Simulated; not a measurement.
# C₃H₇AlO: molecular dynamics (part 1 of 2)

System: C₃H₇AlO, SMILES C[C]([AlH2])=CO.
Method: RKS BLYP/6-31G*.

The geometry comes from this level: PBE0-D4/def2-TZVP. Figures and captions count atoms from 1; the log counts them from 0 in places.

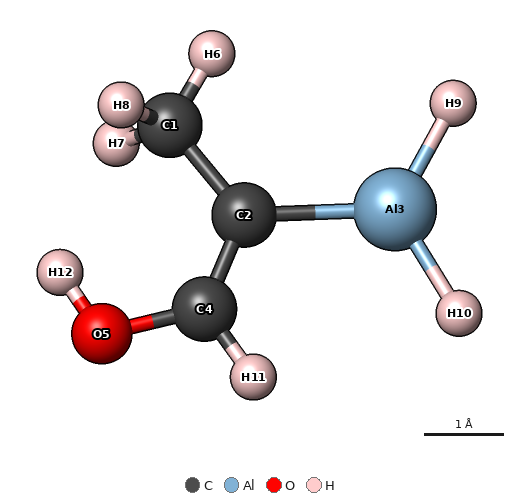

Fig. 1: The structure as given in the input (ball-and-stick view, seen at a tilt; atoms are numbered from 1 in the order of the input). Sticks mark near contacts. Bond lengths as drawn: Al–C 1.92 Å, Al–H 1.59 Å, C–C 1.35 to 1.51 Å, C–H 1.09 to 1.10 Å, C–O 1.35 Å and H–O 0.96 Å.

## Input
```yaml
crystal:
  periodic: [false, false, false]
  atoms:
    - {symbol: C, position_ang: [-1.044978, 0.826863, 0.418646]}
    - {symbol: C, position_ang: [0.128846, -0.054864, 0.072859]}
    - {symbol: Al, position_ang: [1.576744, -0.516706, 1.244259]}
    - {symbol: C, position_ang: [0.208454, -0.587936, -1.159812]}
    - {symbol: O, position_ang: [-0.673157, -0.420847, -2.163737]}
    - {symbol: H, position_ang: [-0.988934, 1.196164, 1.443610]}
    - {symbol: H, position_ang: [-1.102187, 1.712485, -0.227892]}
    - {symbol: H, position_ang: [-2.001694, 0.295159, 0.331888]}
    - {symbol: H, position_ang: [1.617798, 0.040074, 2.732990]}
    - {symbol: H, position_ang: [2.719878, -1.465958, 0.679568]}
    - {symbol: H, position_ang: [1.024307, -1.231369, -1.476752]}
    - {symbol: H, position_ang: [-1.387975, 0.151734, -1.861724]}
basis:
  gaussian: {orbitals: "6-31G*"}
hamiltonian: {xc: {name: BLYP}}
md: {timestep: 1 fs, n_steps: 50, ensemble: nve, temperature: 1000, initial_velocities: maxwell_boltzmann, seed: 837}
```

Machine: 4 threads of Arm Neoverse V1, 23 GiB of memory available, shared host.

Command:
```bash
dft run in.yaml --threads 4 --pin off --events-out ev --progress --plain --max-ram 10444MiB
```

## The program's output
```
Functional definition: BLYP
  name "BLYP"
  cite "Becke, Phys. Rev. A 38, 3098 (1988) doi:10.1103/PhysRevA.38.3098"
  cite "Lee, Yang & Parr, Phys. Rev. B 37, 785 (1988) doi:10.1103/PhysRevB.37.785"
  parameter beta = 0.0042
  parameter a = 0.04918
  parameter b = 0.132
  parameter c = 0.2533
  parameter d = 0.349
  exchange = b88_x(beta = beta)
  correlation = lyp_c(a = a, b = b, c = c, d = d)
1148 factors; their error is unknown
mean field evaluation 1: about -11854.2163 eV, gradient 6.8e1 eV
mean field evaluation 2: about -11814.9546 eV, gradient 1.3e2 eV
mean field evaluation 4: about -11864.4692 eV, gradient 2.0e1 eV
mean field evaluation 8: about -11865.4055 eV, gradient 2.6e-1 eV
mean field evaluation 16: about -11865.3328 eV, gradient 3.0e-4 eV
mean field -11865.33279267 eV, -436.0429375192 hartree, gradient 1.9e-5 eV, S^2 0.000000; 0 other end points of the search recorded, 0 dependent functions left out
the calculation of the forces begins
reference -11865.33313754 eV, -436.0429501930 hartree; 23, 23 occupied and 70, 70 virtual orbitals, 1148 factors
md step     0: t =     0.00 fs  T =  1000.0 K  F+E_penalty+E_count = -11865.33279267 eV  E_kin = 1.292600 eV  conserved = -11864.04019268 eV  (28 SCF iters)
these checks for a lower state are left out or cut short: starts, cluster_reference, orbital_swaps, neighbouring_geometries, increment
1148 factors; their error is unknown
mean field -11865.26906026 eV, -436.0405953963 hartree, gradient 1.0e-5 eV, S^2 0.000000; 0 other end points of the search recorded, 0 dependent functions left out
the calculation of the forces begins
reference -11865.26940724 eV, -436.0406081477 hartree; 23, 23 occupied and 70, 70 virtual orbitals, 1148 factors
md step     1: t =     1.00 fs  T =   953.5 K  F+E_penalty+E_count = -11865.26906026 eV  E_kin = 1.232447 eV  conserved = -11864.03661344 eV  (32 SCF iters)
[... from here on the SCF iterations and repeated set-up lines of each step are left out, up to the last step ...]
md step     2: t =     2.00 fs  T =   814.4 K  F+E_penalty+E_count = -11865.08249704 eV  E_kin = 1.052701 eV  conserved = -11864.02979613 eV  (32 SCF iters)
md step     3: t =     3.00 fs  T =   658.7 K  F+E_penalty+E_count = -11864.87540976 eV  E_kin = 0.851378 eV  conserved = -11864.02403173 eV  (32 SCF iters)
md step     4: t =     4.00 fs  T =   555.0 K  F+E_penalty+E_count = -11864.73870843 eV  E_kin = 0.717387 eV  conserved = -11864.02132121 eV  (32 SCF iters)
md step     5: t =     5.00 fs  T =   536.4 K  F+E_penalty+E_count = -11864.71591783 eV  E_kin = 0.693364 eV  conserved = -11864.02255428 eV  (32 SCF iters)
md step     6: t =     6.00 fs  T =   587.6 K  F+E_penalty+E_count = -11864.78720643 eV  E_kin = 0.759528 eV  conserved = -11864.02767805 eV  (32 SCF iters)
md step     7: t =     7.00 fs  T =   648.4 K  F+E_penalty+E_count = -11864.87270685 eV  E_kin = 0.838060 eV  conserved = -11864.03464714 eV  (32 SCF iters)
md step     8: t =     8.00 fs  T =   647.9 K  F+E_penalty+E_count = -11864.87361871 eV  E_kin = 0.837451 eV  conserved = -11864.03616768 eV  (32 SCF iters)
md step     9: t =     9.00 fs  T =   588.8 K  F+E_penalty+E_count = -11864.78615977 eV  E_kin = 0.761125 eV  conserved = -11864.02503462 eV  (32 SCF iters)
md step    10: t =    10.00 fs  T =   580.1 K  F+E_penalty+E_count = -11864.77042231 eV  E_kin = 0.749820 eV  conserved = -11864.02060202 eV  (32 SCF iters)
md step    11: t =    11.00 fs  T =   654.1 K  F+E_penalty+E_count = -11864.88004476 eV  E_kin = 0.845488 eV  conserved = -11864.03455716 eV  (32 SCF iters)
md step    12: t =    12.00 fs  T =   689.4 K  F+E_penalty+E_count = -11864.92991568 eV  E_kin = 0.891168 eV  conserved = -11864.03874795 eV  (32 SCF iters)
md step    13: t =    13.00 fs  T =   627.5 K  F+E_penalty+E_count = -11864.84265377 eV  E_kin = 0.811153 eV  conserved = -11864.03150092 eV  (32 SCF iters)
md step    14: t =    14.00 fs  T =   531.2 K  F+E_penalty+E_count = -11864.71157035 eV  E_kin = 0.686678 eV  conserved = -11864.02489235 eV  (32 SCF iters)
md step    15: t =    15.00 fs  T =   474.7 K  F+E_penalty+E_count = -11864.63670889 eV  E_kin = 0.613612 eV  conserved = -11864.02309672 eV  (32 SCF iters)
md step    16: t =    16.00 fs  T =   483.0 K  F+E_penalty+E_count = -11864.64931374 eV  E_kin = 0.624293 eV  conserved = -11864.02502112 eV  (32 SCF iters)
md step    17: t =    17.00 fs  T =   536.4 K  F+E_penalty+E_count = -11864.72177862 eV  E_kin = 0.693339 eV  conserved = -11864.02843926 eV  (31 SCF iters)
md step    18: t =    18.00 fs  T =   593.4 K  F+E_penalty+E_count = -11864.79977810 eV  E_kin = 0.767057 eV  conserved = -11864.03272142 eV  (32 SCF iters)
md step    19: t =    19.00 fs  T =   604.6 K  F+E_penalty+E_count = -11864.81772626 eV  E_kin = 0.781536 eV  conserved = -11864.03618984 eV  (32 SCF iters)
md step    20: t =    20.00 fs  T =   546.8 K  F+E_penalty+E_count = -11864.73724659 eV  E_kin = 0.706807 eV  conserved = -11864.03043926 eV  (32 SCF iters)
md step    21: t =    21.00 fs  T =   490.1 K  F+E_penalty+E_count = -11864.65294729 eV  E_kin = 0.633459 eV  conserved = -11864.01948833 eV  (32 SCF iters)
md step    22: t =    22.00 fs  T =   525.8 K  F+E_penalty+E_count = -11864.70566373 eV  E_kin = 0.679593 eV  conserved = -11864.02607075 eV  (32 SCF iters)
md step    23: t =    23.00 fs  T =   601.8 K  F+E_penalty+E_count = -11864.81333535 eV  E_kin = 0.777842 eV  conserved = -11864.03549362 eV  (32 SCF iters)
md step    24: t =    24.00 fs  T =   623.3 K  F+E_penalty+E_count = -11864.83948961 eV  E_kin = 0.805619 eV  conserved = -11864.03387016 eV  (32 SCF iters)
md step    25: t =    25.00 fs  T =   589.7 K  F+E_penalty+E_count = -11864.79151760 eV  E_kin = 0.762246 eV  conserved = -11864.02927133 eV  (32 SCF iters)
md step    26: t =    26.00 fs  T =   549.1 K  F+E_penalty+E_count = -11864.73548722 eV  E_kin = 0.709725 eV  conserved = -11864.02576174 eV  (32 SCF iters)
md step    27: t =    27.00 fs  T =   543.9 K  F+E_penalty+E_count = -11864.72719880 eV  E_kin = 0.703098 eV  conserved = -11864.02410035 eV  (32 SCF iters)
md step    28: t =    28.00 fs  T =   591.8 K  F+E_penalty+E_count = -11864.79118554 eV  E_kin = 0.764981 eV  conserved = -11864.02620477 eV  (32 SCF iters)
md step    29: t =    29.00 fs  T =   667.5 K  F+E_penalty+E_count = -11864.89459392 eV  E_kin = 0.862853 eV  conserved = -11864.03174103 eV  (32 SCF iters)
md step    30: t =    30.00 fs  T =   710.8 K  F+E_penalty+E_count = -11864.95581240 eV  E_kin = 0.918767 eV  conserved = -11864.03704574 eV  (32 SCF iters)
md step    31: t =    31.00 fs  T =   675.8 K  F+E_penalty+E_count = -11864.90792839 eV  E_kin = 0.873526 eV  conserved = -11864.03440279 eV  (32 SCF iters)
md step    32: t =    32.00 fs  T =   613.6 K  F+E_penalty+E_count = -11864.81382289 eV  E_kin = 0.793157 eV  conserved = -11864.02066570 eV  (32 SCF iters)
md step    33: t =    33.00 fs  T =   651.0 K  F+E_penalty+E_count = -11864.86375408 eV  E_kin = 0.841535 eV  conserved = -11864.02221911 eV  (32 SCF iters)
md step    34: t =    34.00 fs  T =   769.9 K  F+E_penalty+E_count = -11865.03304563 eV  E_kin = 0.995141 eV  conserved = -11864.03790475 eV  (31 SCF iters)
md step    35: t =    35.00 fs  T =   820.0 K  F+E_penalty+E_count = -11865.10012713 eV  E_kin = 1.059975 eV  conserved = -11864.04015171 eV  (32 SCF iters)
md step    36: t =    36.00 fs  T =   753.2 K  F+E_penalty+E_count = -11865.00705867 eV  E_kin = 0.973567 eV  conserved = -11864.03349165 eV  (32 SCF iters)
md step    37: t =    37.00 fs  T =   630.7 K  F+E_penalty+E_count = -11864.84246725 eV  E_kin = 0.815200 eV  conserved = -11864.02726698 eV  (31 SCF iters)
md step    38: t =    38.00 fs  T =   524.9 K  F+E_penalty+E_count = -11864.70264894 eV  E_kin = 0.678486 eV  conserved = -11864.02416278 eV  (32 SCF iters)
md step    39: t =    39.00 fs  T =   476.1 K  F+E_penalty+E_count = -11864.63906127 eV  E_kin = 0.615362 eV  conserved = -11864.02369883 eV  (32 SCF iters)
md step    40: t =    40.00 fs  T =   490.0 K  F+E_penalty+E_count = -11864.65935465 eV  E_kin = 0.633423 eV  conserved = -11864.02593197 eV  (32 SCF iters)
md step    41: t =    41.00 fs  T =   539.3 K  F+E_penalty+E_count = -11864.72816826 eV  E_kin = 0.697123 eV  conserved = -11864.03104511 eV  (32 SCF iters)
md step    42: t =    42.00 fs  T =   573.1 K  F+E_penalty+E_count = -11864.77432941 eV  E_kin = 0.740816 eV  conserved = -11864.03351305 eV  (32 SCF iters)
md step    43: t =    43.00 fs  T =   580.4 K  F+E_penalty+E_count = -11864.77604792 eV  E_kin = 0.750173 eV  conserved = -11864.02587531 eV  (32 SCF iters)
md step    44: t =    44.00 fs  T =   624.7 K  F+E_penalty+E_count = -11864.83246241 eV  E_kin = 0.807436 eV  conserved = -11864.02502629 eV  (32 SCF iters)
md step    45: t =    45.00 fs  T =   704.5 K  F+E_penalty+E_count = -11864.94657480 eV  E_kin = 0.910606 eV  conserved = -11864.03596911 eV  (32 SCF iters)
md step    46: t =    46.00 fs  T =   725.7 K  F+E_penalty+E_count = -11864.97477794 eV  E_kin = 0.938073 eV  conserved = -11864.03670504 eV  (32 SCF iters)
md step    47: t =    47.00 fs  T =   664.8 K  F+E_penalty+E_count = -11864.89104052 eV  E_kin = 0.859259 eV  conserved = -11864.03178121 eV  (32 SCF iters)
md step    48: t =    48.00 fs  T =   567.8 K  F+E_penalty+E_count = -11864.76210834 eV  E_kin = 0.733925 eV  conserved = -11864.02818304 eV  (32 SCF iters)
md step    49: t =    49.00 fs  T =   482.1 K  F+E_penalty+E_count = -11864.64818837 eV  E_kin = 0.623153 eV  conserved = -11864.02503587 eV  (32 SCF iters)
these checks for a lower state are left out or cut short: starts, cluster_reference, orbital_swaps, neighbouring_geometries, increment
1148 factors; their error is unknown
mean field -11864.60014294 eV, -436.0160131384 hartree, gradient 1.3e-5 eV, S^2 0.000000; 0 other end points of the search recorded, 0 dependent functions left out
the calculation of the forces begins
reference -11864.60049986 eV, -436.0160262547 hartree; 23, 23 occupied and 70, 70 virtual orbitals, 1148 factors
1148 factors; their error is unknown
mean field evaluation 416: about -11854.4707 eV, gradient 6.5e1 eV
mean field -11864.60014294 eV, -436.0160131383 hartree, gradient 2.8e-5 eV, S^2 0.000000; 1 other end points of the search recorded, 0 dependent functions left out
the calculation of the forces begins
reference -11864.60049986 eV, -436.0160262547 hartree; 23, 23 occupied and 70, 70 virtual orbitals, 1148 factors
md step    50: t =    50.00 fs  T =   446.4 K  F+E_penalty+E_count = -11864.60014294 eV  E_kin = 0.576978 eV  conserved = -11864.02316470 eV  (31 SCF iters)
```

The run behind this (12 atoms in its input) took 53 s (wall time) on 4 threads of Arm Neoverse V1. The machine was shared, so the time is rough. The program was a development build.
